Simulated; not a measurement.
**RuH₂+ (doublet): the correlation ladder, def2-SVP**

Aim: climb from Hartree-Fock through coupled cluster and multireference methods for RuH₂+ (doublet) at one geometry and basis, and see what each rung misses.

Method: def2-SVP, core rule «outside noble gas», up to 4 orbitals frozen; program: unnamed code, Gaussian basis.

Plan: UHF; CCSD(T) on ROHF; CCSD(T) on UHF; CISD; CCSDT(Q) on ROHF; CCSDT(Q) on UHF; CASSCF and MRCISD+Q, 9 electrons in 8 orbitals; CASSCF and NEVPT4(SD), 9 electrons in 8 orbitals; CASSCF and NEVPT2, 9 electrons in 8 orbitals.

22 further runs of the same task are left out: 8 that didn't finish, 14 set aside as unsound or not needed.

## (1) The geometry

The geometry is a PBE0/def2-TZVP stationary point (not a proven minimum) of the parent state, kept for this charge and spin. No spin-orbit coupling is included. Elements past krypton take def2 core potentials.

3 atoms, charge 1, spin multiplicity 2.

Atoms are counted from 1 here; the program's logs count them from 0.

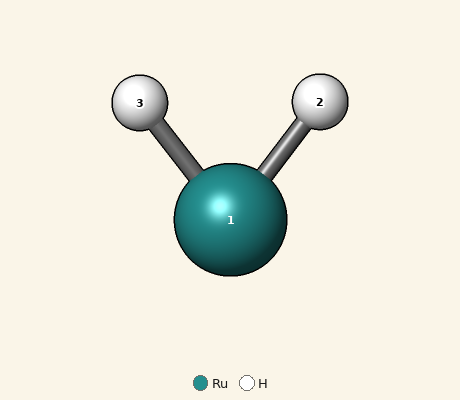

The geometry (ruthenium teal, hydrogen white); atoms are numbered from 1 in the order of the file.

As a file:

```xyz
3

Ru    0.0000    0.0000   -0.0242
H     0.0000    0.9497    1.2127
H     0.0000   -0.9497    1.2127
```

In the tables R marks a restricted open-shell determinant and U an unrestricted one; 'valence' is the active space of 9 electrons in 8 orbitals; energies count from the table's Hartree-Fock row.

## (2) UHF

in.yaml reads:

```yaml
crystal:
  periodic: [false, false, false]
  atoms:
    - {symbol: Ru, position_ang: [0.000000, 0.000000, -0.024187]}
    - {symbol: H, position_ang: [0.000000, 0.949682, 1.212659]}
    - {symbol: H, position_ang: [0.000000, -0.949682, 1.212659]}
basis:
  gaussian: {orbitals: def2-SVP}
total_charge: 1
magnetization: {spin_polarized: true, initial_magnetization: 1}
hamiltonian: {xc: hf}
output: {orbitals: {seedname: orbitals}}
```

Launch:

```bash
$ dft run in.yaml --threads 1 --pin off --events-out ev --progress --plain --max-ram 2393MiB
```

What it wrote, cut to the lines that bear on the results:

```text
Functional definition: HF
  name "HF"
  cite "Fock, Z. Phys. 61, 126 (1930) doi:10.1007/BF01340294"
  parent pbe
[...]
434 factors; integrals over basis functions are off by at most 1.2e-3 eV
[...]
mean field -2582.35654338 eV, -94.8998525850 hartree, gradient 3.9e-6 eV, S^2 1.555512; 14 other end points of the search recorded, 0 dependent functions left out
reference -2582.35654338 eV, -94.8998525850 hartree; 9, 8 occupied and 32, 33 virtual orbitals, 434 factors
Total energy: -2582.35654338 eV, -94.8998525850 hartree
```

It took 27 s on 1 thread of AMD EPYC, shared host.

From the report: ⟨S²⟩ of the determinant 1.556 (pure doublet: 0.75). The determinant is far from a pure spin state, so its energy mixes those of several spin states (harmless only where they are near-degenerate, as at dissociation).

## (3) CCSD(T) on ROHF

in.yaml, as its differences from that of step 2:

```diff
@@ -9,4 +9,4 @@
 total_charge: 1
-magnetization: {spin_polarized: true, initial_magnetization: 1}
-hamiltonian: {xc: hf}
-output: {orbitals: {seedname: orbitals}}
+magnetization: {spin_polarized: false, initial_magnetization: 1}
+correlation: {method: ccsd_t, electrons: outside_noble_gas}
+output: {forces: true}
```

Same command.

What it wrote, cut to the lines that bear on the results:

```text
Functional definition: HF
  name "HF"
  cite "Fock, Z. Phys. 61, 126 (1930) doi:10.1007/BF01340294"
  parent pbe
[...]
434 factors; integrals over basis functions are off by at most 1.2e-3 eV
[...]
mean field -2581.81102285 eV, -94.8798050753 hartree, gradient 1.2e-6 eV, S^2 0.750000; 27 other end points of the search recorded, 0 dependent functions left out
[...]
determinant -2581.81102285 eV, -94.8798050753 hartree, with singles and doubles -2587.45834409 eV, -95.0873403032 hartree
determinant -2581.69969004 eV, -94.8757136700 hartree, with singles and doubles -2587.44312889 eV, -95.0867811546 hartree
determinant -2581.02549383 eV, -94.8509374163 hartree, with singles and doubles -2586.74588839 eV, -95.0611580389 hartree
determinant -2580.89682930 eV, -94.8462090820 hartree, with singles and doubles -2586.33462573 eV, -95.0460444149 hartree
[...]
unrestricted determinant -2582.35654338 eV, -94.8998525850 hartree, S^2 1.5555
4 core orbitals not correlated: weight in the atoms' cores, before any rotation towards them, 0.999 or more for the frozen orbitals, at most 0.000 for the correlated occupied ones
reference -2581.81102285 eV, -94.8798050753 hartree; 5, 4 occupied and 32, 33 virtual orbitals, 434 factors
second order -5.02686624 eV of doubles, -0.00784516 eV of singles
cycle   1  -5.65333281 eV  change   -6.7e-7 eV  update   3.0e-6
[...]
cycle  15  -5.65333308 eV  change    1.7e-9 eV  update   1.8e-8
perturbative correction -0.20854808 eV, -0.0076640004 hartree
[...]
the multipliers restart with 30 DIIS vectors
Total energy: -2587.67290400 eV, -95.0952252343 hartree
Atom 0 at     0.000000     0.000000    -0.024187 Å, force     0.000000    -0.000000    -0.408625 eV/Å
Atom 1 at     0.000000     0.949682     1.212659 Å, force    -0.000000    -0.533830     0.204313 eV/Å
Atom 2 at     0.000000    -0.949682     1.212659 Å, force    -0.000000     0.533830     0.204313 eV/Å
Dipole moment:     0.000000     0.000000    -0.286583 e Å
```

Wall time 1.8 min (1 thread of AMD EPYC, shared host).

From the report: correlation -5.8619 eV; T1 0.049; largest double amplitude 0.08.

## (4) CCSD(T) on UHF

in.yaml, as its differences from that of step 3:

```diff
@@ -9,3 +9,3 @@
 total_charge: 1
-magnetization: {spin_polarized: false, initial_magnetization: 1}
+magnetization: {spin_polarized: true, initial_magnetization: 1}
 correlation: {method: ccsd_t, electrons: outside_noble_gas}
```

Launched as before.

What it wrote, cut to the lines that bear on the results:

```text
Functional definition: HF
  name "HF"
  cite "Fock, Z. Phys. 61, 126 (1930) doi:10.1007/BF01340294"
  parent pbe
[...]
434 factors; integrals over basis functions are off by at most 1.2e-3 eV
[...]
mean field -2582.35654338 eV, -94.8998525850 hartree, gradient 3.5e-6 eV, S^2 1.555512; 49 other end points of the search recorded, 0 dependent functions left out
determinant -2582.35654338 eV, -94.8998525850 hartree, with singles and doubles -2587.73581215 eV, -95.0975370663 hartree
determinant -2582.25626684 eV, -94.8961674901 hartree, with singles and doubles -2587.65351266 eV, -95.0945126156 hartree
determinant -2582.19257876 eV, -94.8938269964 hartree, with singles and doubles -2587.47697093 eV, -95.0880248267 hartree
determinant -2582.08760366 eV, -94.8899692327 hartree, with singles and doubles -2587.47039994 eV, -95.0877833473 hartree
[...]
4 core orbitals not correlated: weight in the atoms' cores, before any rotation towards them, 0.999 or more for the frozen orbitals, at most 0.000 for the correlated occupied ones
reference -2582.35654338 eV, -94.8998525850 hartree; 5, 4 occupied and 32, 33 virtual orbitals, 434 factors
second order -4.76242869 eV of doubles, -0.00000000 eV of singles
cycle   1  -5.42615571 eV  change    4.8e-7 eV  update   4.0e-6
[...]
cycle  16  -5.42616965 eV  change    3.2e-8 eV  update   4.0e-8
perturbative correction -0.23695725 eV, -0.0087080182 hartree
WARN: the results are in doubt because among natural orbitals the method converges to other amplitudes
[...]
Total energy: -2588.01967028 eV, -95.1079686601 hartree
Atom 0 at     0.000000     0.000000    -0.024187 Å, force     0.000000     0.000000    -1.257801 eV/Å
Atom 1 at     0.000000     0.949682     1.212659 Å, force     0.000000    -0.374377     0.628900 eV/Å
Atom 2 at     0.000000    -0.949682     1.212659 Å, force    -0.000000     0.374377     0.628900 eV/Å
Dipole moment:     0.000000     0.000000    -0.353292 e Å
In doubt: among natural orbitals the method converges to other amplitudes
```

Run time: 96 s. Hardware: 1 thread of AMD EPYC, shared host.

From the report: ⟨S²⟩ of the determinant 1.556 (pure doublet: 0.75); correlation -5.6631 eV; T1 0.040; largest double amplitude 0.12. The determinant is far from a pure spin state, so its energy mixes those of several spin states (harmless only where they are near-degenerate, as at dissociation). Mind the lines of doubt at the end of the log.

## (5) CISD

in.yaml, as its differences from that of step 4:

```diff
@@ -9,4 +9,3 @@
 total_charge: 1
-magnetization: {spin_polarized: true, initial_magnetization: 1}
-correlation: {method: ccsd_t, electrons: outside_noble_gas}
-output: {forces: true}
+magnetization: {spin_polarized: false, initial_magnetization: 1}
+correlation: {active_space: {ras: {orbitals: [4, 1, 32], electrons: 9, max_holes: 2, max_particles: 2}, fixed_orbitals: true}}
```

Same command.

What it wrote, cut to the lines that bear on the results:

```text
Functional definition: HF
  name "HF"
  cite "Fock, Z. Phys. 61, 126 (1930) doi:10.1007/BF01340294"
  parent pbe
[...]
434 factors; integrals over basis functions are off by at most 1.2e-3 eV
[...]
mean field -2581.81102285 eV, -94.8798050753 hartree, gradient 1.2e-6 eV, S^2 0.750000; 23 other end points of the search recorded, 0 dependent functions left out
reference -2581.81102285 eV, -94.8798050753 hartree; 9, 8 occupied and 32, 33 virtual orbitals, 434 factors
state -2587.04358039 eV, -95.0720980182 hartree
Total energy: -2587.04358039 eV, -95.0720980182 hartree
```

Run time: 11 s. Hardware: 1 thread of AMD EPYC, shared host.

From the report: 10,684 determinants.

## (6) CCSDT(Q) on ROHF

in.yaml, as its differences from that of step 5:

```diff
@@ -10,2 +10,2 @@
 magnetization: {spin_polarized: false, initial_magnetization: 1}
-correlation: {active_space: {ras: {orbitals: [4, 1, 32], electrons: 9, max_holes: 2, max_particles: 2}, fixed_orbitals: true}}
+correlation: {method: ccsdt_q, electrons: outside_noble_gas}
```

Same command.

What it wrote, cut to the lines that bear on the results:

```text
Functional definition: HF
  name "HF"
  cite "Fock, Z. Phys. 61, 126 (1930) doi:10.1007/BF01340294"
  parent pbe
[...]
753 factors; integrals over basis functions are off by at most 1.7e-7 eV
[...]
mean field -2581.81105230 eV, -94.8798061578 hartree, gradient 1.1e-6 eV, S^2 0.750000; 27 other end points of the search recorded, 0 dependent functions left out
[...]
determinant -2581.81105230 eV, -94.8798061578 hartree, with singles and doubles -2587.45836207 eV, -95.0873409637 hartree
determinant -2581.69971838 eV, -94.8757147116 hartree, with singles and doubles -2587.44314418 eV, -95.0867817168 hartree
determinant -2581.02552089 eV, -94.8509384110 hartree, with singles and doubles -2586.74590353 eV, -95.0611585955 hartree
determinant -2580.89685641 eV, -94.8462100783 hartree, with singles and doubles -2586.33464479 eV, -95.0460451154 hartree
[...]
determinant -2581.69971838 eV, -94.8757147116 hartree, with singles and doubles -2587.43664841 eV, -95.0865430014 hartree
determinant -2581.02552089 eV, -94.8509384110 hartree, with singles and doubles -2586.74590222 eV, -95.0611585471 hartree
determinant -2581.02552089 eV, -94.8509384110 hartree, with singles and doubles -2586.82369941 eV, -95.0640175413 hartree
unrestricted determinant -2582.35657194 eV, -94.8998536346 hartree, S^2 1.5555
4 core orbitals not correlated: weight in the atoms' cores, before any rotation towards them, 0.999 or more for the frozen orbitals, at most 0.000 for the correlated occupied ones
reference -2581.81105230 eV, -94.8798061578 hartree; 5, 4 occupied and 32, 33 virtual orbitals, 753 factors
second order -5.02687256 eV of doubles, -0.00784513 eV of singles
cycle   1  -5.22430960 eV  change   -1.9e-1 eV  update   9.5e-2
[...]
cycle  35  -5.90213666 eV  change    8.1e-7 eV  update   5.8e-7
perturbative correction -0.01511287 eV, -0.0005553876 hartree
Total energy: -2587.72830182 eV, -95.0972610668 hartree
```

Run time: 1.7 min. Hardware: 1 thread of AMD EPYC, shared host; peak memory 0.31 GiB.

From the report: correlation -5.9172 eV; T1 0.048; largest double amplitude 0.11.

[end of part 1 of 2]
